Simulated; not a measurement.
**CHN (singlet): the correlation ladder at distance C2–H3 = 2.384 Å, 6-31G**

Aim: climb from Hartree-Fock through coupled cluster and multireference methods for CHN (singlet) at one geometry and basis, and see what each rung misses.

Program: an electronic-structure code, Gaussian basis. Level of theory: 6-31G, core rule «outside noble gas», up to 2 orbitals frozen. These are calculated values, not measurements.

The runs, in order: UHF; CCSD(T) on RHF; CCSD(T) on UHF; BCCD(T) on RHF; CISD; CCSDT(Q) on RHF; CCSDT(Q) on UHF; CCSDTQ on RHF; CASSCF and MRCISD+Q, 2 electrons in 2 orbitals; CASSCF and NEVPT2, 2 electrons in 2 orbitals; CASSCF and MRCISD+Q, 10 electrons in 9 orbitals; CASSCF and NEVPT2, 10 electrons in 9 orbitals; Full CI.

16 further runs of the same task are left out: 13 that didn't finish, 3 set aside as unsound or not needed.

**1. The geometry**

The geometry derives from a PBE0/def2-TZVP stationary point (not a proven minimum). One bond is set to the value named and the two fragments are kept rigid.

3 atoms, charge 0, spin multiplicity 1.

Atoms are counted from 1 here; the program's logs count them from 0.

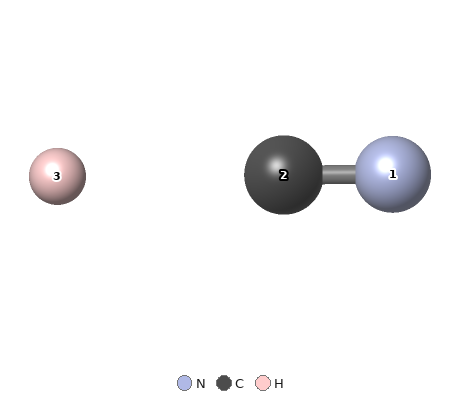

The structure; nitrogen light blue, carbon dark grey, hydrogen pink; atoms are numbered from 1 in the order of the file.

In the tables R marks a restricted determinant and U an unrestricted one; 'pair' is the active space of 2 electrons in 2 orbitals; 'valence' is the active space of 10 electrons in 9 orbitals; energies count from the table's Hartree-Fock row.

**2. UHF**

The input, in.yaml:

```yaml
crystal:
  periodic: [false, false, false]
  atoms:
    - {symbol: N, position_ang: [0.000000, 0.000000, -1.558404]}
    - {symbol: C, position_ang: [0.000000, 0.000000, -0.412798]}
    - {symbol: H, position_ang: [0.000000, 0.000000, 1.971202]}
basis:
  gaussian: {orbitals: 6-31G}
magnetization: {spin_polarized: true, initial_magnetization: 0}
hamiltonian: {xc: hf}
output: {orbitals: {seedname: orbitals}}
```

The run is started by

```bash
> dft run in.yaml --threads 1 --pin off --events-out ev --progress --plain --max-ram 2393MiB
```

The program printed:

```text
Functional definition: HF
  name "HF"
  cite "Fock, Z. Phys. 61, 126 (1930) doi:10.1007/BF01340294"
  parent pbe
  exchange = exact_x
  correlation = 0
291 factors; integrals over basis functions are off by at most 1.9e-4 eV
mean field evaluation 1: about -2515.5971 eV, gradient 2.2e1 eV
mean field evaluation 2: about -2515.6093 eV, gradient 2.2e1 eV
mean field evaluation 4: about -2518.8190 eV, gradient 3.5e0 eV
mean field evaluation 8: about -2519.0313 eV, gradient 4.9e-2 eV
mean field evaluation 16: about -2519.0307 eV, gradient 3.6e-5 eV
mean field evaluation 32: about -2519.9756 eV, gradient 1.4e0 eV
mean field evaluation 64: about -2520.6480 eV, gradient 2.4e0 eV
mean field evaluation 96: about -2519.9794 eV, gradient 4.0e-4 eV
mean field -2521.49495702 eV, -92.6632305397 hartree, gradient 2.3e-5 eV, S^2 1.310570; 4 other end points of the search recorded, 0 dependent functions left out
reference -2521.49495702 eV, -92.6632305397 hartree; 7, 7 occupied and 13, 13 virtual orbitals, 291 factors
Total energy: -2521.49495702 eV, -92.6632305397 hartree
```

It took 0.27 s on 1 thread of Arm Neoverse V1, shared host.

From the report: ⟨S²⟩ of the determinant 1.311 (pure singlet: 0.00). The determinant is far from a pure spin state, so its energy mixes those of several spin states (harmless only where they are near-degenerate, as at dissociation).

The unrestricted solution breaks the spin symmetry, so the restricted determinant is unstable here.

**3. CCSD(T) on RHF**

Edit in.yaml of step 2 so:

```diff
@@ -8,4 +8,3 @@
   gaussian: {orbitals: 6-31G}
-magnetization: {spin_polarized: true, initial_magnetization: 0}
-hamiltonian: {xc: hf}
-output: {orbitals: {seedname: orbitals}}
+magnetization: {spin_polarized: false}
+correlation: {method: ccsd_t, electrons: outside_noble_gas}
```

The command is unchanged.

The program printed, shortened:

```text
Functional definition: HF
  name "HF"
  cite "Fock, Z. Phys. 61, 126 (1930) doi:10.1007/BF01340294"
  parent pbe
[...]
291 factors; integrals over basis functions are off by at most 1.9e-4 eV
[...]
mean field -2519.03072354 eV, -92.5726716299 hartree, gradient 3.0e-6 eV, S^2 0.000000; 0 other end points of the search recorded, 0 dependent functions left out; unrestricted orbitals would lower it
[...]
unrestricted determinant -2521.49495702 eV, -92.6632305397 hartree, S^2 1.3106
2 core orbitals not correlated: weight in the atoms' cores, before any rotation towards them, 1.000 or more for the frozen orbitals, at most 0.000 for the correlated occupied ones
reference -2519.03072354 eV, -92.5726716299 hartree; 5, 5 occupied and 13, 13 virtual orbitals, 291 factors
second order -6.93606582 eV of doubles, -0.00000000 eV of singles
cycle   1  -6.60399986 eV  change   -3.8e-2 eV  update   1.5e-1
[...]
cycle  14  -7.78419723 eV  change   -6.5e-6 eV  update   2.0e-6
perturbative correction -0.51138333 eV, -0.0187929906 hartree
WARN: these amplitudes may be one of several solutions (largest doubles amplitude 0.43, level shift 1.30 eV)
Total energy: -2527.32630410 eV, -92.8775285922 hartree
```

Run time: 0.48 s. Hardware: 1 thread of Arm Neoverse V1, shared host.

From the report: correlation -8.2956 eV; T1 0.057; largest double amplitude 0.43. The report flags that the cluster equations may have other roots.

**4. CCSD(T) on UHF**

Edit in.yaml of step 3 so:

```diff
@@ -8,3 +8,3 @@
   gaussian: {orbitals: 6-31G}
-magnetization: {spin_polarized: false}
+magnetization: {spin_polarized: true, initial_magnetization: 0}
 correlation: {method: ccsd_t, electrons: outside_noble_gas}
```

Launched as before.

The program printed, shortened:

```text
Functional definition: HF
  name "HF"
  cite "Fock, Z. Phys. 61, 126 (1930) doi:10.1007/BF01340294"
  parent pbe
[...]
291 factors; integrals over basis functions are off by at most 1.9e-4 eV
[...]
mean field -2521.49495702 eV, -92.6632305397 hartree, gradient 3.2e-6 eV, S^2 1.310569; 10 other end points of the search recorded, 0 dependent functions left out
determinant -2521.49495702 eV, -92.6632305397 hartree, with singles and doubles -2526.71698358 eV, -92.8551364762 hartree
determinant -2519.97956153 eV, -92.6075407828 hartree, with singles and doubles -2524.35643512 eV, -92.7683879204 hartree
determinant -2519.03072354 eV, -92.5726716299 hartree, with singles and doubles -2526.80017760 eV, -92.8581938001 hartree
2 core orbitals not correlated: weight in the atoms' cores, before any rotation towards them, 1.000 or more for the frozen orbitals, at most 0.000 for the correlated occupied ones
reference -2521.49495702 eV, -92.6632305397 hartree; 5, 5 occupied and 13, 13 virtual orbitals, 291 factors
second order -4.24554098 eV of doubles, -0.00000000 eV of singles
cycle   1  -5.23272742 eV  change   -1.1e-2 eV  update   9.4e-3
[...]
cycle  14  -5.30358394 eV  change   -7.6e-6 eV  update   4.2e-6
perturbative correction -0.19766598 eV, -0.0072640907 hartree
WARN: the results are in doubt because among natural orbitals full CI differs from the method by -0.263 eV
Total energy: -2526.99620693 eV, -92.8653977453 hartree
In doubt: among natural orbitals full CI differs from the method by -0.263 eV
```

It took 1.6 s on 1 thread of Arm Neoverse V1, shared host.

From the report: ⟨S²⟩ of the determinant 1.311 (pure singlet: 0.00); correlation -5.5012 eV; T1 0.083; largest double amplitude 0.17. The determinant is far from a pure spin state, so its energy mixes those of several spin states (harmless only where they are near-degenerate, as at dissociation). The program marks this result as in doubt; its last lines say why.

**5. BCCD(T) on RHF**

Edit in.yaml of step 4 so:

```diff
@@ -8,3 +8,3 @@
   gaussian: {orbitals: 6-31G}
-magnetization: {spin_polarized: true, initial_magnetization: 0}
-correlation: {method: ccsd_t, electrons: outside_noble_gas}
+magnetization: {spin_polarized: false}
+correlation: {method: bccd_t, electrons: outside_noble_gas}
```

Same command.

The program printed, shortened:

```text
Functional definition: HF
  name "HF"
  cite "Fock, Z. Phys. 61, 126 (1930) doi:10.1007/BF01340294"
  parent pbe
[...]
291 factors; integrals over basis functions are off by at most 1.9e-4 eV
[...]
mean field -2519.03072354 eV, -92.5726716299 hartree, gradient 3.0e-6 eV, S^2 0.000000; 0 other end points of the search recorded, 0 dependent functions left out; unrestricted orbitals would lower it
[...]
unrestricted determinant -2521.49495702 eV, -92.6632305397 hartree, S^2 1.3106
2 core orbitals not correlated: weight in the atoms' cores, before any rotation towards them, 1.000 or more for the frozen orbitals, at most 0.000 for the correlated occupied ones
reference -2519.03072354 eV, -92.5726716299 hartree; 5, 5 occupied and 13, 13 virtual orbitals, 291 factors
second order -6.93606582 eV of doubles, -0.00000000 eV of singles
cycle   1  -6.67217223 eV  change   -1.1e-1 eV  update   1.5e-1
[...]
cycle  15  -7.73642162 eV  change    2.2e-6 eV  update   1.5e-6
perturbative correction -0.52178111 eV, -0.0191751023 hartree
WARN: these amplitudes may be one of several solutions (largest doubles amplitude 0.44, level shift 1.30 eV)
Total energy: -2527.28892627 eV, -92.8761549826 hartree
```

Run time: 0.66 s. Hardware: 1 thread of Arm Neoverse V1, shared host.

From the report: correlation -8.2582 eV; largest double amplitude 0.44. The report flags that the cluster equations may have other roots.

**6. CISD**

Edit in.yaml of step 5 so:

```diff
@@ -8,3 +8,2 @@
   gaussian: {orbitals: 6-31G}
-magnetization: {spin_polarized: false}
-correlation: {method: bccd_t, electrons: outside_noble_gas}
+correlation: {active_space: {ras: {orbitals: [5, 0, 13], electrons: 10, max_holes: 2, max_particles: 2}, fixed_orbitals: true}}
```

The command is unchanged.

The program printed:

```text
Functional definition: HF
  name "HF"
  cite "Fock, Z. Phys. 61, 126 (1930) doi:10.1007/BF01340294"
  parent pbe
  exchange = exact_x
  correlation = 0
291 factors; integrals over basis functions are off by at most 1.9e-4 eV
mean field evaluation 1: about -2515.5971 eV, gradient 3.1e1 eV
mean field evaluation 2: about -2515.6093 eV, gradient 3.1e1 eV
mean field evaluation 4: about -2518.8190 eV, gradient 5.0e0 eV
mean field evaluation 8: about -2519.0313 eV, gradient 6.9e-2 eV
mean field -2519.03072354 eV, -92.5726716299 hartree, gradient 3.0e-6 eV, S^2 0.000000; 0 other end points of the search recorded, 0 dependent functions left out
reference -2519.03072354 eV, -92.5726716299 hartree; 7, 7 occupied and 13, 13 virtual orbitals, 291 factors
state -2525.68306111 eV, -92.8171405265 hartree
Total energy: -2525.68306111 eV, -92.8171405265 hartree
```

It took 0.85 s on 1 thread of Arm Neoverse V1, shared host.

From the report: 1,764 determinants.

**7. CCSDT(Q) on RHF**

Edit in.yaml of step 6 so:

```diff
@@ -8,2 +8,3 @@
   gaussian: {orbitals: 6-31G}
-correlation: {active_space: {ras: {orbitals: [5, 0, 13], electrons: 10, max_holes: 2, max_particles: 2}, fixed_orbitals: true}}
+magnetization: {spin_polarized: false}
+correlation: {method: ccsdt_q, electrons: outside_noble_gas}
```

The command is unchanged.

The program printed, shortened:

```text
Functional definition: HF
  name "HF"
  cite "Fock, Z. Phys. 61, 126 (1930) doi:10.1007/BF01340294"
  parent pbe
[...]
450 factors; integrals over basis functions are off by at most 1.4e-7 eV
[...]
mean field -2519.03096403 eV, -92.5726804677 hartree, gradient 3.0e-6 eV, S^2 0.000000; 0 other end points of the search recorded, 0 dependent functions left out; unrestricted orbitals would lower it
[...]
unrestricted determinant -2521.49517315 eV, -92.6632384824 hartree, S^2 1.3105
2 core orbitals not correlated: weight in the atoms' cores, before any rotation towards them, 1.000 or more for the frozen orbitals, at most 0.000 for the correlated occupied ones
reference -2519.03096403 eV, -92.5726804677 hartree; 5, 5 occupied and 13, 13 virtual orbitals, 450 factors
second order -6.93609449 eV of doubles, -0.00000000 eV of singles
cycle   1  -6.60398520 eV  change   -3.8e-2 eV  update   1.6e-1
[...]
cycle  19  -8.21919620 eV  change    5.4e-7 eV  update   3.3e-7
perturbative correction -0.07422115 eV, -0.0027275769 hartree
WARN: these amplitudes may be one of several solutions (largest doubles amplitude 0.51, level shift 1.30 eV)
Total energy: -2527.32438139 eV, -92.8774579340 hartree
```

It took 1.2 s on 1 thread of Arm Neoverse V1, shared host.

From the report: correlation -8.2934 eV; T1 0.063; largest double amplitude 0.51. The report flags that the cluster equations may have other roots.

**8. CCSDT(Q) on UHF**

Edit in.yaml of step 7 so:

```diff
@@ -8,3 +8,3 @@
   gaussian: {orbitals: 6-31G}
-magnetization: {spin_polarized: false}
+magnetization: {spin_polarized: true, initial_magnetization: 0}
 correlation: {method: ccsdt_q, electrons: outside_noble_gas}
```

Launched as before.

The program printed, shortened:

```text
Functional definition: HF
  name "HF"
  cite "Fock, Z. Phys. 61, 126 (1930) doi:10.1007/BF01340294"
  parent pbe
[...]
450 factors; integrals over basis functions are off by at most 1.4e-7 eV
[...]
mean field -2521.49517315 eV, -92.6632384824 hartree, gradient 3.0e-6 eV, S^2 1.310538; 11 other end points of the search recorded, 0 dependent functions left out
determinant -2521.49517315 eV, -92.6632384824 hartree, with singles and doubles -2526.71719000 eV, -92.8551440620 hartree
determinant -2519.97974307 eV, -92.6075474543 hartree, with singles and doubles -2524.35660888 eV, -92.7683943060 hartree
determinant -2519.03096403 eV, -92.5726804677 hartree, with singles and doubles -2526.80037688 eV, -92.8582011234 hartree
2 core orbitals not correlated: weight in the atoms' cores, before any rotation towards them, 1.000 or more for the frozen orbitals, at most 0.000 for the correlated occupied ones
reference -2521.49517315 eV, -92.6632384824 hartree; 5, 5 occupied and 13, 13 virtual orbitals, 450 factors
second order -4.24563050 eV of doubles, -0.00000000 eV of singles
cycle   1  -4.27100253 eV  change   -2.5e-2 eV  update   1.2e-1
[...]
cycle  36  -5.67604857 eV  change    3.8e-7 eV  update   1.8e-7
perturbative correction -0.11066896 eV, -0.0040670094 hartree
Total energy: -2527.28189068 eV, -92.8758964294 hartree
```

Run time: 5.5 s. Hardware: 1 thread of Arm Neoverse V1, shared host.

From the report: ⟨S²⟩ of the determinant 1.311 (pure singlet: 0.00); correlation -5.7867 eV; T1 0.103; largest double amplitude 0.39. The determinant is far from a pure spin state, so its energy mixes those of several spin states (harmless only where they are near-degenerate, as at dissociation).

**9. CCSDTQ on RHF**

Edit in.yaml of step 8 so:

```diff
@@ -8,3 +8,3 @@
   gaussian: {orbitals: 6-31G}
-magnetization: {spin_polarized: true, initial_magnetization: 0}
-correlation: {method: ccsdt_q, electrons: outside_noble_gas}
+magnetization: {spin_polarized: false}
+correlation: {method: ccsdtq, electrons: outside_noble_gas}
```

The command is unchanged.

The program printed, shortened:

```text
Functional definition: HF
  name "HF"
  cite "Fock, Z. Phys. 61, 126 (1930) doi:10.1007/BF01340294"
  parent pbe
[...]
450 factors; integrals over basis functions are off by at most 1.4e-7 eV
[...]
mean field -2519.03096403 eV, -92.5726804677 hartree, gradient 3.0e-6 eV, S^2 0.000000; 0 other end points of the search recorded, 0 dependent functions left out; unrestricted orbitals would lower it
[...]
unrestricted determinant -2521.49517315 eV, -92.6632384824 hartree, S^2 1.3105
2 core orbitals not correlated: weight in the atoms' cores, before any rotation towards them, 1.000 or more for the frozen orbitals, at most 0.000 for the correlated occupied ones
reference -2519.03096403 eV, -92.5726804677 hartree; 5, 5 occupied and 13, 13 virtual orbitals, 450 factors
second order -6.93609449 eV of doubles, -0.00000000 eV of singles
cycle   1  -6.60398320 eV  change   -3.8e-2 eV  update   1.6e-1
[...]
cycle  20  -8.26017665 eV  change    5.7e-7 eV  update   6.9e-7
WARN: these amplitudes may be one of several solutions (largest doubles amplitude 0.51, level shift 1.30 eV)
Total energy: -2527.29114068 eV, -92.8762363606 hartree
```

Run time: 11 s. Hardware: 1 thread of Arm Neoverse V1, shared host.

From the report: correlation -8.2602 eV; T1 0.063; largest double amplitude 0.51. The report flags that the cluster equations may have other roots.

**10. CASSCF and MRCISD+Q, 2 electrons in 2 orbitals**

Edit in.yaml of step 9 so:

```diff
@@ -8,3 +8,2 @@
   gaussian: {orbitals: 6-31G}
-magnetization: {spin_polarized: false}
-correlation: {method: ccsdtq, electrons: outside_noble_gas}
+correlation: {method: fic_mrcisd_q, electrons: outside_noble_gas, active_space: {window: {electrons: 2, orbitals: 2}}}
```

Launched as before.

The program printed, shortened:

```text
Functional definition: HF
  name "HF"
  cite "Fock, Z. Phys. 61, 126 (1930) doi:10.1007/BF01340294"
  parent pbe
[...]
291 factors; integrals over basis functions are off by at most 1.9e-4 eV
[...]
mean field -2519.03072354 eV, -92.5726716299 hartree, gradient 3.0e-6 eV, S^2 0.000000; 0 other end points of the search recorded, 0 dependent functions left out; unrestricted orbitals would lower it
reference -2519.03072354 eV, -92.5726716299 hartree; 7, 7 occupied and 13, 13 virtual orbitals, 291 factors
state -2521.40261714 eV, -92.6598371119 hartree
contracted CI cycle   1: correlation 0.00000000 eV, 0.0000000000 hartree, residual 1.92e1 eV
contracted CI cycle   2: correlation -4.82871010 eV, -0.1774518231 hartree, residual 3.73e0 eV
contracted CI cycle   3: correlation -5.13003233 eV, -0.1885252110 hartree, residual 1.53e0 eV
contracted CI cycle   4: correlation -5.18021764 eV, -0.1903694868 hartree, residual 6.58e-1 eV
contracted CI cycle   5: correlation -5.19256746 eV, -0.1908233344 hartree, residual 3.15e-1 eV
contracted CI cycle   6: correlation -5.19528713 eV, -0.1909232804 hartree, residual 1.49e-1 eV
contracted CI cycle   7: correlation -5.19596033 eV, -0.1909480203 hartree, residual 8.69e-2 eV
contracted CI cycle   8: correlation -5.19614262 eV, -0.1909547191 hartree, residual 3.32e-2 eV
contracted CI cycle   9: correlation -5.19616422 eV, -0.1909555129 hartree, residual 1.09e-2 eV
contracted CI cycle  10: correlation -5.19616629 eV, -0.1909555891 hartree, residual 3.28e-3 eV
contracted CI cycle  11: correlation -5.19616648 eV, -0.1909555960 hartree, residual 8.87e-4 eV
contracted CI cycle  12: correlation -5.19616649 eV, -0.1909555966 hartree, residual 2.64e-4 eV
state -2521.40261714 eV, -92.6598371119 hartree; corrected -2527.17514757 eV, -92.8719736922 hartree
Total energy: -2527.17514757 eV, -92.8719736922 hartree
```

Wall time 0.36 s (1 thread of Arm Neoverse V1, shared host).

From the report: 4 determinants; active occupations 1.57, 0.43.

**11. CASSCF and NEVPT2, 2 electrons in 2 orbitals**

Edit in.yaml of step 10 so:

```diff
@@ -8,2 +8,2 @@
   gaussian: {orbitals: 6-31G}
-correlation: {method: fic_mrcisd_q, electrons: outside_noble_gas, active_space: {window: {electrons: 2, orbitals: 2}}}
+correlation: {method: sc_nevpt2, electrons: outside_noble_gas, active_space: {window: {electrons: 2, orbitals: 2}}}
```

The command is unchanged.

The program printed:

```text
Functional definition: HF
  name "HF"
  cite "Fock, Z. Phys. 61, 126 (1930) doi:10.1007/BF01340294"
  parent pbe
  exchange = exact_x
  correlation = 0
291 factors; integrals over basis functions are off by at most 1.9e-4 eV
mean field evaluation 1: about -2515.5971 eV, gradient 3.1e1 eV
mean field evaluation 2: about -2515.6093 eV, gradient 3.1e1 eV
mean field evaluation 4: about -2518.8190 eV, gradient 5.0e0 eV
mean field evaluation 8: about -2519.0313 eV, gradient 6.9e-2 eV
mean field -2519.03072354 eV, -92.5726716299 hartree, gradient 3.0e-6 eV, S^2 0.000000; 0 other end points of the search recorded, 0 dependent functions left out; unrestricted orbitals would lower it
reference -2519.03072354 eV, -92.5726716299 hartree; 7, 7 occupied and 13, 13 virtual orbitals, 291 factors
state -2521.40261714 eV, -92.6598371119 hartree
state -2521.40261714 eV, -92.6598371119 hartree; corrected -2526.92516195 eV, -92.8627868901 hartree
Total energy: -2526.92516195 eV, -92.8627868901 hartree
```

It took 0.18 s on 1 thread of Arm Neoverse V1, shared host.

From the report: 4 determinants; active occupations 1.57, 0.43.

**12. CASSCF and MRCISD+Q, 10 electrons in 9 orbitals**

Edit in.yaml of step 11 so:

```diff
@@ -8,2 +8,2 @@
   gaussian: {orbitals: 6-31G}
-correlation: {method: sc_nevpt2, electrons: outside_noble_gas, active_space: {window: {electrons: 2, orbitals: 2}}}
+correlation: {method: fic_mrcisd_q, electrons: outside_noble_gas, active_space: {window: {electrons: 10, orbitals: 9}, shells: [{species: C, l: s, shell: 2}, {species: C, l: p, shell: 2}, {species: H, l: s, shell: 1}, {species: "N", l: s, shell: 2}, {species: "N", l: p, shell: 2}]}}
```

Launched as before.

The program printed, shortened:

```text
Functional definition: HF
  name "HF"
  cite "Fock, Z. Phys. 61, 126 (1930) doi:10.1007/BF01340294"
  parent pbe
[...]
450 factors; integrals over basis functions are off by at most 1.4e-7 eV
[...]
mean field -2519.03096403 eV, -92.5726804677 hartree, gradient 3.0e-6 eV, S^2 0.000000; 0 other end points of the search recorded, 0 dependent functions left out; unrestricted orbitals would lower it
reference -2519.03096403 eV, -92.5726804677 hartree; 7, 7 occupied and 13, 13 virtual orbitals, 450 factors
state -2525.63211200 eV, -92.8152681811 hartree
contracted CI cycle   1: correlation 0.00000000 eV, 0.0000000000 hartree, residual 1.07e1 eV
contracted CI cycle   2: correlation -1.54849942 eV, -0.0569063041 hartree, residual 2.10e0 eV
contracted CI cycle   3: correlation -1.60608474 eV, -0.0590225255 hartree, residual 4.63e-1 eV
contracted CI cycle   4: correlation -1.60918379 eV, -0.0591364136 hartree, residual 1.13e-1 eV
contracted CI cycle   5: correlation -1.60935292 eV, -0.0591426291 hartree, residual 2.84e-2 eV
contracted CI cycle   6: correlation -1.60936327 eV, -0.0591430092 hartree, residual 7.02e-3 eV
contracted CI cycle   7: correlation -1.60936384 eV, -0.0591430303 hartree, residual 1.45e-3 eV
state -2525.63211200 eV, -92.8152681811 hartree; corrected -2527.28238138 eV, -92.8759144624 hartree
Total energy: -2527.28238138 eV, -92.8759144624 hartree
Checks for a lower state left out: starts, orbital_swaps
```

Run time: 6 s. Hardware: 1 thread of Arm Neoverse V1, shared host; peak memory 0.31 GiB.

From the report: 4,076 determinants; active occupations 1.99, 1.96, 1.92, 1.92, 1.55, 0.47, 0.08, 0.08, 0.02.

[end of part 1 of 2]
